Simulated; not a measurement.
# SiC (P6_3mc): band gap by G0W0 on PBE

How far does one-shot GW move the PBE gap of SiC (P6_3mc)?

Program: an electronic-structure code. Level of theory: PBE, then G0W0 on it, plane waves, PAW. Results are calculated unless marked as measured.

**Experimental background.**

- Gap 3.285 eV: band gap at low temperature, quoted from earlier experiments; bulk crystal (quoted in “Excitation properties of the divacancy in 4H-SiC”, 2018, arxiv:1804.01167).

- Gap 3.26 eV: band gap at cryogenic temperature; bulk crystal (literature value) (quoted in “Silicon carbide diodes for neutron detection”, 2020, arxiv:2009.14696).

- Gap 3.2 eV: experimental band gap quoted from earlier work; bulk crystal (quoted in “Local vibrational modes of Si vacancy spin qubits in SiC”, 2020, arxiv:2002.00067).

### 1. The structure

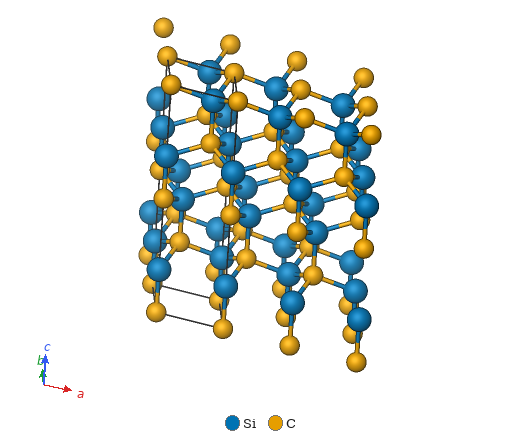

Start, viewed slightly off an axis; silicon blue, carbon orange. 3×2×1 cells are drawn. Bonds to atoms that aren't drawn are left out. Some periodic images of atoms are drawn too.

The cell and positions are those that the Materials Project relaxed with its own functionals (PBE, PBE+U or r2SCAN), kept fixed. The default PAW set here is soft_2. Its files were made with PBE.

### 2. Bands along the symmetry lines

Levels along a band path and on the mesh show where this functional puts the band edges.

This step: DFT, PBE, plane waves, PAW.

File input.yaml:

```yaml
crystal:
  lattice:
    - [3.0756941497, 0.0, 0.0]
    - [-1.5378470748, 2.6636292679, 0.0]
    - [0.0, 0.0, 10.07064648]
  atoms:
    - { symbol: Si, position: [0.66666667, 0.33333333, 0.93784198] }
    - { symbol: Si, position: [0.33333333, 0.66666667, 0.43784198] }
    - { symbol: Si, position: [0.0, 0.0, 0.68789438] }
    - { symbol: Si, position: [0.0, 0.0, 0.18789438] }
    - { symbol: C, position: [0.66666667, 0.33333333, 0.74980259] }
    - { symbol: C, position: [0.33333333, 0.66666667, 0.24980259] }
    - { symbol: C, position: [0.0, 0.0, 0.50046005] }
    - { symbol: C, position: [0.0, 0.0, 0.00046005] }
kpoints:
  mp_grid: { grid: [12, 12, 2] }
  band_path:
    path:
      - [[0.0, 0.0, 0.0], [0.5, 0.0, 0.0], [0.33333333, 0.33333333, 0.0], [0.0, 0.0, 0.0], [0.0, 0.0, 0.5], [0.5, 0.0, 0.5], [0.33333333, 0.33333333, 0.5], [0.0, 0.0, 0.5]]
      - [[0.5, 0.0, 0.5], [0.5, 0.0, 0.0]]
      - [[0.33333333, 0.33333333, 0.5], [0.33333333, 0.33333333, 0.0]]
    npoints: 10
hamiltonian:
  xc: pbe
scf:
  occupations: { method: fermi_dirac, width: 0.02 }
  n_extra_bands: 6
output:
  eigenvalues: true
  write_density: true
  write_potential: true
  elf: true
  volumetric_format: npy
```

On the command line:

```sh
$ dft run input.yaml --threads 3 --pin off --max-ram 92160MiB --backend cuda --events-out ev --progress --plain --runs-dir out --devices 1 --max-vram 13GiB  # rebuilt from the run's record
```

Numbers of over 12 decimals in the logs are rounded to 6 here.

The program printed:

```text
scf.n_extra_bands = 6 over 16 filled bands (N_el = 32.0): the run solves 22 bands
GPUs: using 1 of 1 available (devices: 1).
Engine: dft, x86_64-unknown-linux-gnu
Pseudopotentials: kind: paw
Pseudopotential: Si, paw, valence charge 4, recommended cutoff 420 eV (normal), Si.paw
Pseudopotential: C, paw, valence charge 4, recommended cutoff 420 eV (normal), C.paw
Functional definition: PBE
  parameter kappa = 0.804
  parameter beta = 0.066725
  exchange = pbe_x(kappa = kappa, mu = beta*pi^2/3)
  correlation = pbe_c(beta = beta)
device memory: the entry about to start is reckoned to put 2.0 GiB on a device that reports 28.5 GiB free (of which the cap on the GPU budget leaves the run 13.0 GiB)
GPU FFT provider: cuFFT
GPU libraries: cuBLAS 13.8.2, cuFFT 12.4.0, cuSOLVER 12.3.4
Crystal: 8 atoms, lattice volume = 82.504 Å³
Basis set: ecut = 420 eV, 1605 PW (Γ)
Bands: 22, of which v1, the nominal top of the filled ones, is band 16 counted from 1 (15 counted from 0)
Symmetry: 12 space group operations
Space group: P63mc (ITA 186), of the structure as read, at distance tolerance 4.4e-5 Å
k-points: 38 of 288
Non-local potential: Si, projectors of the file, l = 0: 2, l = 1: 2, l = 2: 2
Non-local potential: C, projectors of the file, l = 0: 2, l = 1: 2, l = 2: 1
PAW form: soft (Blöchl's): semilocal exchange-correlation on the pseudo side does not see the compensation charge
PAW one-centre angular grid: Si, 110 points (default); XC on 64 Gauss nodes
PAW one-centre angular grid: C, 110 points (default); XC on 64 Gauss nodes
Initial density: superposition of atomic densities (neutral atoms: chi_scale 0, normalization atom), corrected by the library's trained network
Initial wavefunctions: pseudopotential atomic-orbital guess
GPU buffer pool allocated for 41472 grid points (all kernels)
GPU transforms: local potential and band sums: pruned to the plane-wave sphere, on 24×24×72
Functional: x = pbe(κ = 0.804, μ = 0.219515), c = pbe(β = 0.066725)
SCF iter   1: F=—  HF=-3548.628148 eV  |F-HF|=—  |Δ(HF+E_count)|=         —  Δρ=2.65e-3  dr2=6.17e-3  ethr=1.77e-3  ⟨swp⟩=6.8  Hψ=4829  notcnv=0
preconditioner: auto → none  [insulator: Δε(μ)=2.199 eV  Ē_g=11.353 eV  σ=0.020 eV  W_gap=1.00  n_scr=6 (ndim 8)  ℏωp=23.1 eV  f_vac=0.000  D(μ)=0.00/eV (n_scr^D=0)  ε∞_Penn≈5.1]
SCF iter   2: F=—  HF=-3548.627801 eV  |F-HF|=—  |Δ(HF+E_count)|=   3.47e-4  Δρ=7.59e-4  dr2=2.15e-4  ethr=1.93e-5  ⟨swp⟩=2.3  Hψ=1848  notcnv=0  defer=74
SCF iter   3: F=—  HF=-3548.628000 eV  |F-HF|=—  |Δ(HF+E_count)|=   1.99e-4  Δρ=3.19e-4  dr2=3.48e-5  ethr=6.72e-7  ⟨swp⟩=2.3  Hψ=1386  notcnv=0  defer=74
SCF iter   4: F=—  HF=-3548.628035 eV  |F-HF|=—  |Δ(HF+E_count)|=   3.43e-5  Δρ=5.17e-5  dr2=4.84e-6  ethr=1.09e-7  ⟨swp⟩=2.0  Hψ=1339  notcnv=0  defer=74
SCF iter   5: F=—  HF=-3548.628034 eV  |F-HF|=—  |Δ(HF+E_count)|=   1.76e-7  Δρ=1.73e-5  dr2=2.09e-7  ethr=1.51e-8  ⟨swp⟩=2.0  Hψ=1200  notcnv=0  defer=74
SCF iter   6: F=-3548.628035 eV  HF=-3548.628035 eV  |F-HF|=1.28e-8  |Δ(HF+E_count)|=   2.46e-7  Δρ=3.82e-6  dr2=6.95e-9  ethr=3.13e-10  ⟨swp⟩=6.6  Hψ=2686  notcnv=0
SCF 1 converged in 6 iterations: F = -3548.628035 eV  dr2 = 6.95e-9
  greatest PAW one-centre occupation: 0.646 electrons in one spin orbital (limit 2), on the C atom at site 5 (counted from 0), in its partial waves of l = 0
device memory: the entry about to start is reckoned to put 2.5 GiB on a device that reports 25.6 GiB free (of which the cap on the GPU budget leaves the run 13.0 GiB)
NSCF: frozen V_eff on 93 k-points, pencils in batches of 32, up to order 100
SCF converged after 6 iterations
Free energy (F): -3548.628035 eV
Harris-Foulkes:  -3548.628035 eV  (|F-HF|=1.28e-8)
Internal energy: -3548.628035 eV  (E = F + TS)
E sigma→0 (E₀):  -3548.628035 eV
Fermi energy:    10.699498 eV
--- Per-component energies (eV) ---
  E_band       = 115.780014
  E_kinetic    = 543.613824
  E_local      = -418.471860  (includes V_loc(G=0)·N_el)
  E_nonlocal   = 207.505371
  E_hartree    = 128.941452
  E_xc         = -422.294687
  E_vxc        = -437.851716  (∫ρ·V_xc dr)
  E_paw        = -2448.400881  (= ΣΔE_a)
  E_vpaw       = -36.898267  (= ΣTr[D̂ρ^β])
  E_aug_tail   = 0.000057  (compensation charges beyond the density's cutoff)
  E_ewald      = -1139.521310
  E_smearing   = -0.000000  (= −TS)
  E_closure    = -0.000000  (closes the sum)
  Σ components = -3548.628035   (vs F -3548.628035, Δ=0.00e0)
--- Band table (eV; the first three rows and the last of 38) ---
  k-point 0: bands = [... 12 lower, 9.0041, 9.5352, 9.5877, 9.5877, 14.6981, 15.2769, 15.8900, 15.9221, ... 2 higher]
  k-point 1: bands = [... 12 lower, 9.3814, 9.3814, 9.3814, 9.3814, 14.9067, 14.9067, 16.3646, 16.3646, ... 2 higher]
  k-point 2: bands = [... 12 lower, 8.8310, 9.1336, 9.4546, 9.5369, 15.0353, 15.5795, 15.8104, 16.1043, ... 2 higher]
  k-point 37: bands = [... 12 lower, 6.8335, 6.8335, 7.1356, 7.1356, 12.8305, 12.8305, 16.2777, 16.2777, ... 2 higher]
```

It took 3.3 s on 1 × NVIDIA H100 80GB HBM3 (shared by 6 runs) with 3 threads of AMD EPYC 7R13 (Zen 3), shared host; peak memory 0.92 GiB.

Numbers from this step:

```yaml
filled_bands: 16
gap: 2.227 eV
valence_top_at: Γ
conduction_bottom_at: M
least_direct_gap: 3.350 eV
```

Over mesh and path the gap is 2.227 eV, from k = Γ to k = (0.500, 0.000, 0.000). The least direct gap found is 3.350 eV, at k = (0.500, 0.000, 0.000).

The electronic bands at the labelled points (eV, zero at the top of the highest nominally filled band):

| point | band 13 | band 14 | band 15 | band 16 | band 17 | band 18 | band 19 | band 20 |
| --- | --- | --- | --- | --- | --- | --- | --- | --- |
| Γ | -0.58 | -0.05 | 0.00 | 0.00 | 5.11 | 5.69 | 6.30 | 6.33 |
| M | -2.36 | -2.22 | -1.58 | -1.12 | 2.23 | 2.36 | 4.23 | 4.76 |
| K | -4.00 | -2.87 | -2.87 | -1.67 | 3.98 | 3.98 | 5.19 | 5.60 |
| Γ | -0.58 | -0.05 | 0.00 | 0.00 | 5.11 | 5.69 | 6.30 | 6.33 |
| A | -0.21 | -0.21 | -0.21 | -0.21 | 5.32 | 5.32 | 6.78 | 6.78 |
| L | -2.50 | -2.50 | -1.55 | -1.55 | 2.64 | 2.64 | 4.22 | 4.22 |
| H | -2.75 | -2.75 | -2.45 | -2.45 | 3.24 | 3.24 | 6.69 | 6.69 |
| A | -0.21 | -0.21 | -0.21 | -0.21 | 5.32 | 5.32 | 6.78 | 6.78 |
| jump to L | -2.50 | -2.50 | -1.55 | -1.55 | 2.64 | 2.64 | 4.22 | 4.22 |
| M | -2.36 | -2.22 | -1.58 | -1.12 | 2.23 | 2.36 | 4.23 | 4.76 |
| jump to H | -2.75 | -2.75 | -2.45 | -2.45 | 3.24 | 3.24 | 6.69 | 6.69 |
| K | -4.00 | -2.87 | -2.87 | -1.67 | 3.98 | 3.98 | 5.19 | 5.60 |

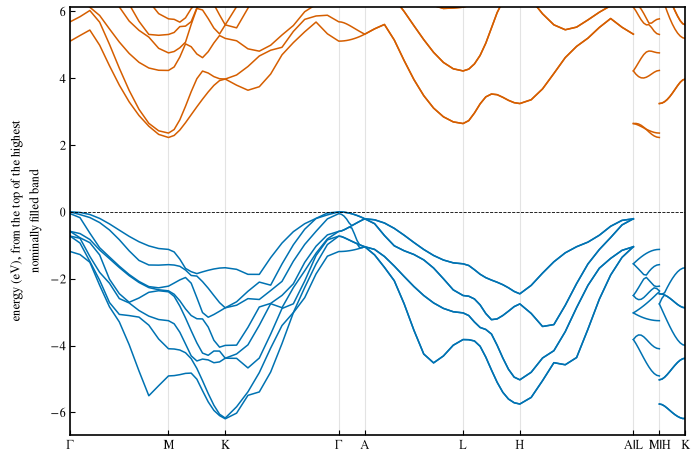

Electronic bands along the path; lines of filled and empty bands in two colours.

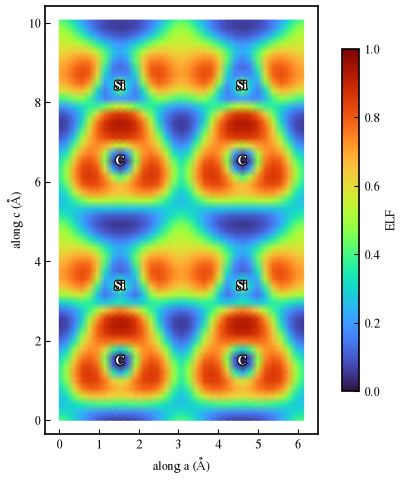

ELF in the ac plane at fractional y = 0.000, with atoms of Si and C within 0.2 Å of it. It is the smooth field of the valence electrons, not physical close to the nuclei. The map starts off the cell's origin, so that atoms lie inside it.

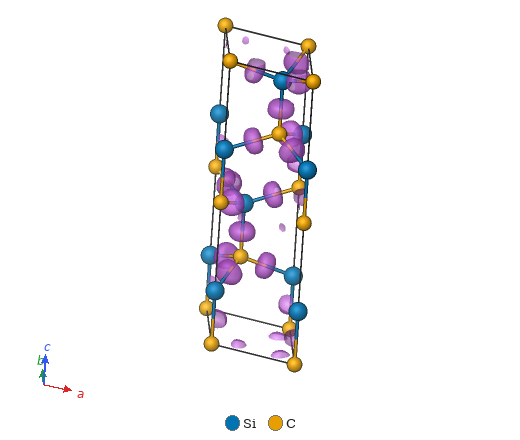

Surface of ELF = 0.85. Bonds to atoms that aren't drawn are left out.

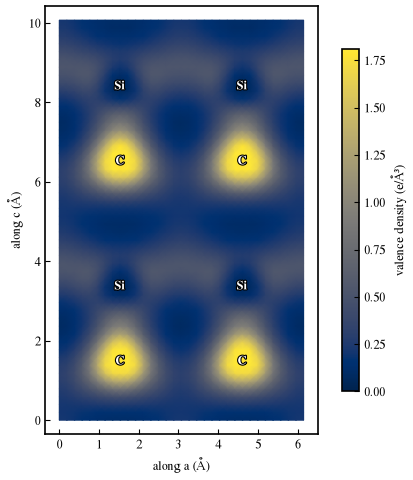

Valence density in the ac plane at fractional y = 0.000, with atoms of Si and C within 0.2 Å of it. It is the smooth field of the valence electrons, not physical close to the nuclei. The map starts off the cell's origin, so that atoms lie inside it.

(Part 1 of 2 ends here.)

[Paths, hosts, dates, memory and timing lines, banners, echoed tables and standing remarks are left out of the program output.]

[Logs are printed without paths, hosts, clocks, repeated set-up lines and the standing remarks that a program may print on its own settings, such as how far it seeks lower states.]

[Runs of the session that timed out or met a known fault of the program may be left out.]

[Cells called generated may have been cut or substituted from an entry of the Crystallography Open Database or the Materials Project.]

[Hosts, paths, dates, database ids (printed as entryN), source tags and the programs' standing remarks are cut or masked in the printed files.]

[Where an RPA ε∞ is given, it is that of the G0W0 mesh and is not shown converged in it. Names of k-points follow the symmetry that the program found, which can be lower than the space group named. Band edges on a path are those of the sampled points; other points can move an edge, and change direct to indirect where valleys lie close.]

[Hybrid gaps are those of their k-mesh and are not shown converged in it.]
